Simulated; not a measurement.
**BaMn2Sb2 (I4/mmm): from the first guess to the electronic structure**

Aim: bring BaMn2Sb2 (I4/mmm) to zero pressure, then compute its bands, density of states and charges.

Method: DFT PBE, scalar-relativistic, plane waves, PAW.

Spin polarisation is switched off on purpose; where the compound carries moments, volume, stiffness and gap are then not the real material's.

**What was measured.**

All values come from bulk crystals grown in Sn flux; those used in [2] were slightly Mn-deficient.

Single-crystal neutron diffraction at 6 K shows G-type antiferromagnetic order with k = (0,0,0): each Mn moment is antiparallel to its nearest Mn neighbours, both in the ab plane and along c [2]. The ordered moment is 3.83 ± 0.03 μB per Mn and points along c [2]. The anisotropy of the magnetic susceptibility had independently indicated collinear order with the same moment direction [1].

Single-crystal X-ray diffraction at room temperature gives a = 4.397 ± 0.004 Å and c = 14.33 ± 0.02 Å for the conventional cell [1]. Neutron diffraction at 6 K gives c = 14.28 Å and an Mn–Sb distance of 2.753 Å [2]. The shorter c at 6 K has the sign expected from thermal contraction.

The Néel temperature is 450 ± 5 K from the peak in the temperature derivative of the in-plane susceptibility [1], and about 441 K from the sudden rise of the (101) neutron intensity [2]. The two values rest on different criteria.

The heat capacity at 300 K is 127 J/(mol K), which the source finds consistent with the Dulong–Petit value [2]. The T³ term at low temperature gives Debye temperatures of 202 ± 1 K [1] and 207 K [2]. Both assume that this term comes from the lattice alone; any spin-wave contribution would make the true lattice value higher.

In-plane conductivity above 180 K, fitted with a constant plus a term in exp(−Δ/2k_BT), gives Δ = 0.411 eV, from which the compound is inferred to be a semiconductor [2]. This is a transport gap (the activation energy is Δ/2) and equals the band gap only if conduction is intrinsic.

The Sommerfeld coefficients disagree most: 0.01 ± 0.01 mJ/(mol K²) [1] against 6.4 ± 0.1 mJ/(mol K²), which the source ascribes to probable impurity states [2]. The first, zero within its error, is the one to compare with a gapped ideal crystal.

Sources

[1] "Antiferromagnetism in semiconducting SrMn2Sb2 and BaMn2Sb2 single crystals" (2017, arXiv:1710.05976)
[2] "Structure-Property Relationship in Layered BaMn2Sb2 and Ba2Mn3Sb2O2" (2019, arXiv:1901.01320)

The values used for the comparison:

“Structure-Property Relationship in Layered BaMn2Sb2 and Ba2Mn3Sb2O2”, 2019, arxiv:1901.01320 reports, for a bulk crystal of BaMn2Sb2: lattice constant c 14.28 Å at 6 K; band gap 0.411 eV (from transport).

The runs below are set against these values where they give the same quantity.

**1. The starting structure**

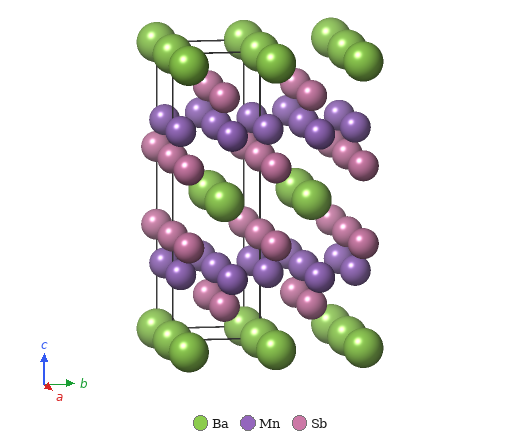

The starting structure, seen slightly off an axis (barium green, manganese purple, antimony pink). 2×2×1 cells are drawn. Atoms on the faces are drawn again on the opposite ones. The cell drawn here is the conventional one.

As a file:

```
CELL_PARAMETERS angstrom
-2.19850 2.19850 7.16500
2.19850 -2.19850 7.16500
2.19850 2.19850 -7.16500
ATOMIC_POSITIONS crystal
Ba 0.00000 0.00000 0.00000
Mn 0.75000 0.25000 0.50000
Mn 0.25000 0.75000 0.50000
Sb 0.36420 0.36420 0.00000
Sb 0.63580 0.63580 0.00000
```

**2. Relaxing cell and atoms**

input.yaml reads:

```yaml
crystal:
  lattice:
    - [-2.1985, 2.1985, 7.165]
    - [2.1985, -2.1985, 7.165]
    - [2.1985, 2.1985, -7.165]
  atoms:
    - { symbol: Ba, position: [0.0, 0.0, 0.0] }
    - { symbol: Mn, position: [0.75, 0.25, 0.5] }
    - { symbol: Mn, position: [0.25, 0.75, 0.5] }
    - { symbol: Sb, position: [0.3642, 0.3642, 0.0] }
    - { symbol: Sb, position: [0.6358, 0.6358, 0.0] }
basis:
  ecutwfc: 420
  ecutrho_ratio: 4
kpoints:
  mp_grid: { grid: [12, 12, 12] }
hamiltonian:
  xc: pbe
scf:
  occupations: { method: gaussian, width: 0.05 }
output:
  forces: true
  stress: true
  eigenvalues: true
relax:
  f_tol: 0.01
  max_steps: 60
  cell: { stress_tol: 0.04 }
```

Launch:

```
dft run input.yaml --threads 1 --pin off --max-ram 2560MiB --backend cpu --events-out ev --progress --plain --runs-dir out
```

What it wrote:

```text
Warning: RAYON_NUM_THREADS=1 ignored (pool sized by the plan → 1); use --threads N
basis.fft_grid_basis auto: the FFT boxes are laid along the combinations [[1, 0, 1], [0, 1, 1], [0, 0, 1]] of the cell's own vectors, 4.397, 4.397 and 7.811 Å long. The dense box has 30×30×54 points. Along the cell's own vectors, as sized, it would have 54×54×54, 3.24 times as many. Of the 16 symmetry operations that the crystal satisfies within crystal.symmetry.tolerance (time reversal apart; of a slab, those that keep its plane) the dense box along the cell's own vectors carries 16, and the one as laid loses 12 of those. basis.fft_grid_basis: typed keeps the cell's own vectors: state it where this run's energies or levels are differenced outside the engine with another run's, or held beside a run that keeps those vectors.
Engine: dft, x86_64-unknown-linux-gnu
Pseudopotentials: kind: paw
Pseudopotential: Ba, paw, valence charge 10, recommended cutoff 420 eV (normal), Ba.paw
Pseudopotential: Mn, paw, valence charge 15, recommended cutoff 420 eV (normal), Mn.paw
Pseudopotential: Sb, paw, valence charge 15, recommended cutoff 420 eV (normal), Sb.paw
Functional definition: PBE
  parameter kappa = 0.804
  parameter beta = 0.06672455060314922
  exchange = pbe_x(kappa = kappa, mu = beta*pi^2/3)
  correlation = pbe_c(beta = beta)
Crystal: 5 atoms, lattice volume = 138.525 Å³
Basis set: ecut = 420 eV, 2751 PW (Γ), FFT grids on a1+a3, a2+a3, a3, exchange–correlation on 60×60×108 points (8 copies of the dense FFT grid, shifted against one another)
Bands: 42, of which v1, the nominal top of the filled ones, is band 35 counted from 1 (34 counted from 0)
Symmetry: 16 space group operations
Space group: I4/mmm (ITA 139), of the structure as read, at distance tolerance 5.2e-5 Å
k-points: 163 of 1728
Non-local potential: Ba, projectors of the file, l = 0: 3, l = 1: 2, l = 2: 2, l = 3: 2
Non-local potential: Mn, projectors of the file, l = 0: 3, l = 1: 2, l = 2: 3, l = 3: 1
Non-local potential: Sb, projectors of the file, l = 0: 2, l = 1: 2, l = 2: 2, l = 3: 2
PAW form: soft (Blöchl's): semilocal exchange-correlation on the pseudo side does not see the compensation charge
PAW one-centre angular grid: Ba, 194 points (default); XC on 64 Gauss nodes
PAW one-centre angular grid: Mn, 590 points (default); XC on 64 Gauss nodes
PAW one-centre angular grid: Sb, 590 points (default); XC on 64 Gauss nodes
Initial density: superposition of atomic densities (neutral atoms: chi_scale 0, normalization atom), corrected by the library's trained network
Initial wavefunctions: pseudopotential atomic-orbital guess
Functional: x = pbe(κ = 0.804, μ = 0.2195149727645171), c = pbe(β = 0.06672455060314922)
SCF iter   1: F=—  HF=-26715.554248 eV  |F-HF|=—  |Δ(HF+E_count)|=         —  Δρ=3.77e-3  dr2=1.20e-2  ethr=1.77e-3  ⟨swp⟩=8.3  Hψ=29855  notcnv=0
preconditioner: auto → Kerker (q_TF=auto, 2.435 Å⁻¹)  [metal: Δε(μ)=0.002 eV  Ē_g=6.051 eV  σ=0.050 eV  W_gap=0.02  n_scr=32 (ndim 8)  ℏωp=17.8 eV  f_vac=0.000  D(μ)=12.58/eV (n_scr^D=156)]
SCF iter   2: F=—  HF=-26715.555218 eV  |F-HF|=—  |Δ(HF+E_count)|=   9.70e-4  Δρ=2.18e-3  dr2=4.70e-3  ethr=1.71e-5  ⟨swp⟩=2.0  Hψ=13342  notcnv=0  defer=8
SCF iter   3: F=—  HF=-26715.555228 eV  |F-HF|=—  |Δ(HF+E_count)|=   9.85e-6  Δρ=8.63e-4  dr2=1.76e-3  ethr=6.71e-6  ⟨swp⟩=2.0  Hψ=8738  notcnv=0  defer=8
SCF iter   4: F=—  HF=-26715.555166 eV  |F-HF|=—  |Δ(HF+E_count)|=   6.16e-5  Δρ=5.11e-4  dr2=1.00e-3  ethr=2.51e-6  ⟨swp⟩=1.0  Hψ=6655  notcnv=0  defer=8
SCF iter   5: F=—  HF=-26715.555149 eV  |F-HF|=—  |Δ(HF+E_count)|=   1.71e-5  Δρ=5.11e-4  dr2=5.06e-4  ethr=1.43e-6  ⟨swp⟩=1.0  Hψ=6660  notcnv=0  defer=8
SCF iter   6: F=—  HF=-26715.555094 eV  |F-HF|=—  |Δ(HF+E_count)|=   5.47e-5  Δρ=1.55e-4  dr2=5.28e-5  ethr=7.22e-7  ⟨swp⟩=2.0  Hψ=8441  notcnv=0  defer=8
SCF iter   7: F=—  HF=-26715.555079 eV  |F-HF|=—  |Δ(HF+E_count)|=   1.55e-5  Δρ=2.16e-5  dr2=1.18e-6  ethr=7.55e-8  ⟨swp⟩=2.0  Hψ=10866  notcnv=0  defer=8
SCF iter   8: F=—  HF=-26715.555079 eV  |F-HF|=—  |Δ(HF+E_count)|=   3.70e-7  Δρ=8.32e-6  dr2=1.87e-7  ethr=1.69e-9  ⟨swp⟩=2.0  Hψ=9893  notcnv=0  defer=8
SCF iter   9: F=-26715.555079 eV  HF=-26715.555079 eV  |F-HF|=6.62e-9  |Δ(HF+E_count)|=   7.81e-9  Δρ=2.55e-6  dr2=1.35e-8  ethr=1.43e-10  ⟨swp⟩=10.0  Hψ=30179  notcnv=0
SCF 1 converged in 9 iterations: F = -26715.555079 eV  dr2 = 1.35e-8
relax step   1: F+E_penalty+E_count = -26715.55507916 eV  Δ(F+E_penalty+E_count) = +0.000e0 eV  max|allowed force component| = 1.805e0 eV/Å  Δτ_max = 0.0000 Å  P = -9.563 GPa  Ω = 138.525 Å³  (9 SCF iters, dr2 threshold 1.00e-7 eV, accepted)
[... from here on, the SCF cycles and remarks between the steps are left out ...]
relax step   2: F+E_penalty+E_count = -26716.40586695 eV  Δ(F+E_penalty+E_count) = -8.508e-1 eV  max|allowed force component| = 4.702e-1 eV/Å  Δτ_max = 0.1950 Å  P = -1.167 GPa  Ω = 124.415 Å³  energy of the carried Pulay correction = +2.062e-3 eV  (8 SCF iters, dr2 threshold 5.00e-7 eV, accepted)
relax step   3: F+E_penalty+E_count = -26716.45886183 eV  Δ(F+E_penalty+E_count) = -5.299e-2 eV  max|allowed force component| = 1.108e-1 eV/Å  Δτ_max = 0.1039 Å  P = +0.717 GPa  Ω = 117.613 Å³  energy of the carried Pulay correction = +3.137e-3 eV  (7 SCF iters, dr2 threshold 5.00e-7 eV, accepted)
relax step   4: F+E_penalty+E_count = -26716.46652727 eV  Δ(F+E_penalty+E_count) = -7.665e-3 eV  max|allowed force component| = 4.163e-2 eV/Å  Δτ_max = 0.0259 Å  P = +0.022 GPa  Ω = 119.535 Å³  energy of the carried Pulay correction = +2.828e-3 eV  (6 SCF iters, dr2 threshold 5.00e-7 eV, accepted)
relax step   5: F+E_penalty+E_count = -26716.47023189 eV  Δ(F+E_penalty+E_count) = -3.705e-3 eV  max|allowed force component| = 2.017e-2 eV/Å  Δτ_max = 0.0024 Å  P = -0.061 GPa  Ω = 119.638 Å³  energy of the carried Pulay correction = +2.811e-3 eV  (7 SCF iters, dr2 threshold 5.00e-7 eV, accepted)
relax step   6: F+E_penalty+E_count = -26716.48570682 eV  Δ(F+E_penalty+E_count) = -1.547e-2 eV  max|allowed force component| = 1.809e-2 eV/Å  Δτ_max = 0.0084 Å  P = +0.048 GPa  Ω = 119.248 Å³  energy of the carried Pulay correction = +2.874e-3 eV  (8 SCF iters, dr2 threshold 3.12e-7 eV, accepted)
relax step   7: F+E_penalty+E_count = -26716.48576083 eV  Δ(F+E_penalty+E_count) = -5.402e-5 eV  max|allowed force component| = 8.521e-3 eV/Å  Δτ_max = 0.0025 Å  P = -0.018 GPa  Ω = 119.227 Å³  energy of the carried Pulay correction = +2.877e-3 eV  (8 SCF iters, dr2 threshold 2.05e-8 eV, accepted)
relax step   8: F+E_penalty+E_count = -26716.48579672 eV  Δ(F+E_penalty+E_count) = -3.589e-5 eV  max|allowed force component| = 7.344e-4 eV/Å  Δτ_max = 0.0008 Å  P = -0.002 GPa  Ω = 119.246 Å³  energy of the carried Pulay correction = +2.874e-3 eV  (7 SCF iters, dr2 threshold 4.82e-9 eV, accepted)
relax step   9: F+E_penalty+E_count = -26716.48255518 eV  Δ(F+E_penalty+E_count) = +3.242e-3 eV  max|allowed force component| = 1.311e-7 eV/Å  Δτ_max = 0.0000 Å  P = +0.001 GPa  Ω = 119.246 Å³  stress off target by 9.73e-3 GPa  SCF on the basis re-selected at this cell (its energy is not comparable with the rows above)  (7 SCF iters)
basis re-selected at this cell: Δ(F+E_penalty+E_count) = +3.242e-3 eV, ΔP = +0.003 GPa vs the last step (what re-selecting the basis moved, of the pressure what is left beyond the Pulay correction that the steps carried, after the strain that the cell walked since its last selection, with what the two solves' SCF thresholds leave and, on support functions, any second-order correction that the steps lacked; it is no measure of the basis error at this ecutwfc). The dense FFT grid was sized anew with the basis: this SCF ran on 27×27×54 points, the steps before it on 30×30×54, so part of this shift can come from that change (see relax.cell in the input reference). This SCF's stress stands 9.73e-3 GPa from its target on what of the cell is left free (relax.cell.stress_tol is 4.00e-2 GPa) and its largest allowed force component is 1.31e-7 eV/Å (relax.f_tol is 1.00e-2 eV/Å): within both
SCF converged after 7 iterations
Free energy (F): -26716.482555 eV
Harris-Foulkes:  -26716.482555 eV  (|F-HF|=2.55e-11)
Internal energy: -26716.472396 eV  (E = F + TS)
E sigma→0 (E₀):  -26716.477476 eV
Entropy (-TS):   -0.010159 eV (-2.032 meV/atom)
Fermi energy:    11.976395 eV
--- Per-component energies (eV) ---
  E_band       = -836.766653
  E_kinetic    = 1202.928118
  E_local      = -10069.888788  (includes V_loc(G=0)·N_el)
  E_nonlocal   = 1269.572962
  E_hartree    = 4508.684682
  E_xc         = -674.576609
  E_vxc        = -622.548922  (∫ρ·V_xc dr)
  E_paw        = -16982.786016  (= ΣΔE_a)
  E_vpaw       = -1634.198957  (= ΣTr[D̂ρ^β])
  E_aug_tail   = -0.000023  (compensation charges beyond the density's cutoff)
  E_ewald      = -5970.406720
  E_smearing   = -0.010159  (= −TS)
  E_closure    = -0.000000  (closes the sum)
  Σ components = -26716.482555   (vs F -26716.482555, Δ=0.00e0)
--- Forces (eV/Å), atoms counted from 1 ---
  atom   1  Ba     0.00000000     0.00000000    -0.00000000
  atom   2  Mn    -0.00000000     0.00000000     0.00000000
  atom   3  Mn     0.00000000    -0.00000000     0.00000000
  atom   4  Sb     0.00000000     0.00000000     0.00000013
  atom   5  Sb     0.00000000     0.00000000    -0.00000013
  max |Σ_I F_I| component: 3.47e-18 eV/Å
--- Stress (GPa, compression-positive) ---
       -0.002671       0.000000       0.000000
        0.000000      -0.002671       0.000000
       -0.000000       0.000000       0.009732
  P = ⅓ Tr σ = 0.0015 GPa (0.015 kbar)
--- Band table (eV; the first three rows and the last of 163) ---
  k-point 0: bands = ["-66.8292", "-66.8113", "-35.6700", "-35.6700", "-35.5787", "-35.5780", "-35.5780", "-35.5582", "-16.5233", "-16.5176", "-16.5118", "-16.5118", "-16.5109", "-16.5109", "-16.4914", "-16.4890", "-16.4762", "-16.4730", "-16.3963", "-1.7718", "-1.4178", "-1.4178", "1.2258", "2.8771", "7.1152", "8.9983", "9.5310", "9.5310", "10.2091", "10.4544", "10.4544", "10.9837", "11.5945", "12.1409", "12.3399", "12.3399", "12.4858", "13.1423", "13.4167", "14.6753", "14.7019", "14.7019"]
[... 3 lines left out ...]
--- Relaxed structure (8 steps of the walk, 8 accepted, 1 SCFs on fresh bases) ---
  F+E_penalty+E_count = -26716.48255518 eV   max|allowed force component| = 1.311e-7 eV/Å   (the final SCF, on the basis selected at the relaxed cell)
  cell:  # Å, volume = 119.2464 Å³
    - [-2.0166938211081233, 2.0166938211081233, 7.330022573703134]
    - [2.0166938211081233, -2.0166938211081233, 7.330022573703134]
    - [2.0166938211081233, 2.0166938211081233, -7.330022573703134]
  atoms:
    - { symbol: Ba, position: [3.026384291655278e-20, 3.026384291655272e-20, -1.2264279836898477e-34] }
    - { symbol: Mn, position: [0.75, 0.24999999999999997, 0.5] }
    - { symbol: Mn, position: [0.24999999999999997, 0.75, 0.5] }
    - { symbol: Sb, position: [0.3569049497350823, 0.3569049497350823, -1.0284656783505784e-34] }
    - { symbol: Sb, position: [0.6430950502649174, 0.6430950502649174, -2.1786392796871103e-34] }
```

It took 8.1 min on 1 thread of Intel Xeon Platinum 8488C (Sapphire Rapids), shared host; peak memory 0.96 GiB.

The steps of the relaxation:

| step | energy from step 1 (meV/atom) | largest force component (eV/Å) | pressure (GPa) | volume (Å³/atom) |
| --- | --- | --- | --- | --- |
| 1 | 0.0 | 1.805 | -9.56 | 27.705 |
| 2 | -170.2 | 0.470 | -1.17 | 24.883 |
| 3 | -180.8 | 0.111 | 0.72 | 23.523 |
| 4 | -182.3 | 0.042 | 0.02 | 23.907 |
| 5 | -183.0 | 0.020 | -0.06 | 23.928 |
| 6 | -186.1 | 0.018 | 0.05 | 23.850 |
| 7 | -186.1 | 0.009 | -0.02 | 23.845 |
| 8 | -186.1 | 0.001 | 0.00 | 23.849 |
| 9 | -185.5 | 0.000 | 0.00 | 23.849 |

Step 1 is the start. Step 9 repeats the geometry before it on a plane-wave basis chosen anew for the final cell, which shifts the energy by +0.6 meV/atom. The run keeps the 16 symmetry operations that it found, so it can't reach a distortion that breaks them.

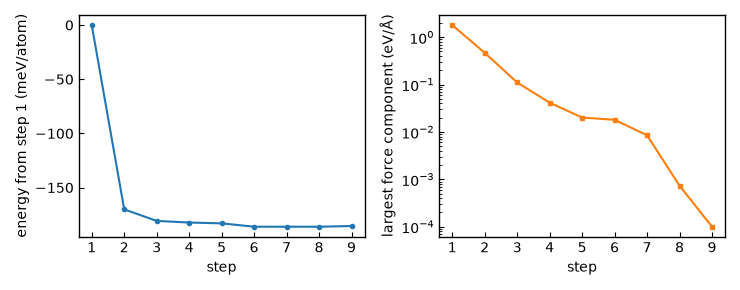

Energy (left) and largest force (right) by step.

Result: volume 23.849 Å³/atom, pressure 0.00 GPa, no gap.

**3. Relaxing cell and atoms once more, on the mesh of the new cell**

input.yaml reads:

```yaml
crystal:
  lattice:
    - [-2.0166938211, 2.0166938211, 7.3300225737]
    - [2.0166938211, -2.0166938211, 7.3300225737]
    - [2.0166938211, 2.0166938211, -7.3300225737]
  atoms:
    - { symbol: Ba, position: [0.0, 0.0, 0.0] }
    - { symbol: Mn, position: [0.75, 0.25, 0.5] }
    - { symbol: Mn, position: [0.25, 0.75, 0.5] }
    - { symbol: Sb, position: [0.3569049497, 0.3569049497, 0.0] }
    - { symbol: Sb, position: [0.6430950503, 0.6430950503, 0.0] }
basis:
  ecutwfc: 420
  ecutrho_ratio: 4
kpoints:
  mp_grid: { grid: [14, 14, 14] }
hamiltonian:
  xc: pbe
scf:
  occupations: { method: gaussian, width: 0.05 }
output:
  forces: true
  stress: true
  eigenvalues: true
relax:
  f_tol: 0.01
  max_steps: 30
  cell: { stress_tol: 0.04 }
```

Launch:

```
dft run input.yaml --threads 1 --pin off --max-ram 2560MiB --backend cpu --events-out ev --progress --plain --runs-dir out
```

What it wrote (excerpt; [...] marks lines left out):

```text
Warning: RAYON_NUM_THREADS=1 ignored (pool sized by the plan → 1); use --threads N
[...]
[... 5 set-up lines as earlier in the session ...]
[...]
Crystal: 5 atoms, lattice volume = 119.246 Å³
Basis set: ecut = 420 eV, 2341 PW (Γ), FFT grids on a1+a3, a2+a3, a3, exchange–correlation on 54×54×108 points (8 copies of the dense FFT grid, shifted against one another)
Bands: 42, of which v1, the nominal top of the filled ones, is band 35 counted from 1 (34 counted from 0)
[... 1 set-up line as earlier in the session ...]
Space group: I4/mmm (ITA 139), of the structure as read, at distance tolerance 4.9e-5 Å
k-points: 244 of 2744
[...]
        0.000000       0.003487       0.000000
       -0.000000       0.000000       0.018974
  P = ⅓ Tr σ = 0.0086 GPa (0.086 kbar)
--- Band table (eV; the first three rows and the last of 244) ---
[...]
--- Relaxed structure (3 steps of the walk, 3 accepted, 1 SCFs on fresh bases) ---
  F+E_penalty+E_count = -26716.48198301 eV   max|allowed force component| = 4.082e-3 eV/Å   (the final SCF, on the basis selected at the relaxed cell)
  cell:  # Å, volume = 119.1338 Å³
    - [-2.0120677882667977, 2.0120677882667977, 7.356813226082827]
    - [2.0120677882667977, -2.0120677882667977, 7.356813226082827]
    - [2.0120677882667977, 2.0120677882667977, -7.356813226082827]
  atoms:
    - { symbol: Ba, position: [4.437375853557142e-21, 4.4373758535571065e-21, -2.3389885373907615e-35] }
    - { symbol: Mn, position: [0.7499999999999999, 0.25, 0.49999999999999994] }
    - { symbol: Mn, position: [0.25, 0.7499999999999999, 0.49999999999999994] }
    - { symbol: Sb, position: [0.35703817191103443, 0.35703817191103443, -8.182798646249176e-35] }
    - { symbol: Sb, position: [0.6429618280889656, 0.6429618280889656, -7.542224836724426e-35] }
```

Run time: 4.2 min. Hardware: 1 thread of Intel Xeon Platinum 8488C (Sapphire Rapids), shared host; peak memory 1.1 GiB.

How the relaxation went:

| step | energy from step 1 (meV/atom) | largest force component (eV/Å) | pressure (GPa) | volume (Å³/atom) |
| --- | --- | --- | --- | --- |
| 1 | 0.0 | 0.011 | 0.00 | 23.849 |
| 2 | 0.0 | 0.000 | 0.01 | 23.835 |
| 3 | 0.0 | 0.004 | 0.01 | 23.827 |
| 4 | 0.0 | 0.004 | 0.01 | 23.827 |

Step 1 is the start. Step 4 repeats the geometry before it on a plane-wave basis chosen anew for the final cell, which leaves the energy as it was. The run keeps the 16 symmetry operations that it found, so it can't reach a distortion that breaks them.

Result: volume 23.827 Å³/atom, pressure 0.01 GPa, no gap.

**4. The cell, before and after**

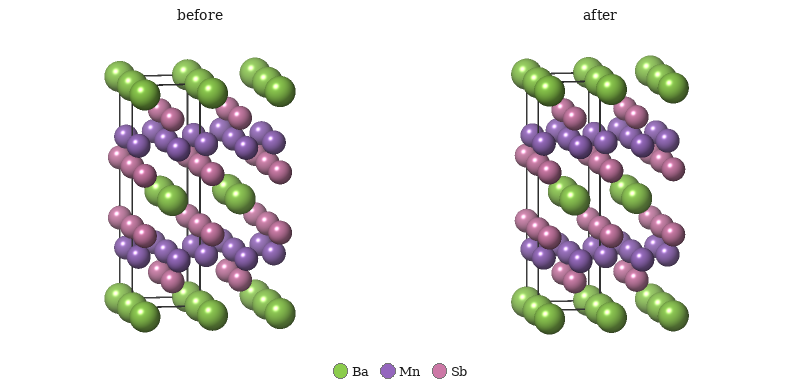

Before and after, drawn at the same scale. Drawn in the start's conventional cell.

The cell before and after:

| cell as typed | before | after | change |
| --- | --- | --- | --- |
| a (Å) | 7.811 | 7.888 | +1.0 % |
| b (Å) | 7.811 | 7.888 | +1.0 % |
| c (Å) | 7.811 | 7.888 | +1.0 % |
| α (°) | 147.30 | 150.44 | +3.14° |
| β (°) | 147.30 | 150.44 | +3.14° |
| γ (°) | 46.92 | 42.29 | -4.62° |
| volume (Å³/atom) | 27.705 | 23.827 | -14.0 % |
| shortest distance (Å) | 2.741 | 2.555 | -6.8 % |
| space group | I4/mmm | I4/mmm | same |

(Continued in part 2 of 2.)
